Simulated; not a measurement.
# How the atoms sit in EuVO₄

EuVO₄ (space group I4₁/amd, No. 141), with a = 7.144 Å and c = 6.262 Å. This is the relaxed structure, by LDA.

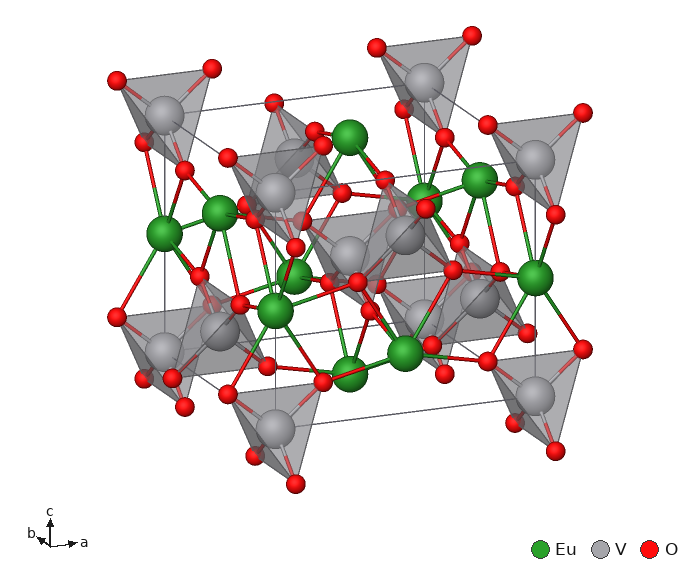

The V atoms sit inside the shaded polyhedra. Thin lines mark the conventional cell. Atoms beyond the cell are drawn where they complete the neighbours of those inside.

Each Eu has eight O neighbours, 2.32–2.43 Å away. Each V has four O neighbours, 1.70 Å away, at the corners of a distorted tetrahedron. No two VO₄ tetrahedra have an atom in common. Each O is bound to two Eu and one V. Taken together, the bonds run through the whole crystal in three dimensions.

With 4 formula units in a cell of 319.6 Å³ the density is 5.55 g/cm³.

The run (cell relaxation, LDA, spin-polarised, EuVO4, 12 atoms, k-mesh 8×8×8, cutoff 420 eV) took 4.8 min on 4 threads of Arm Neoverse V2, shared host.
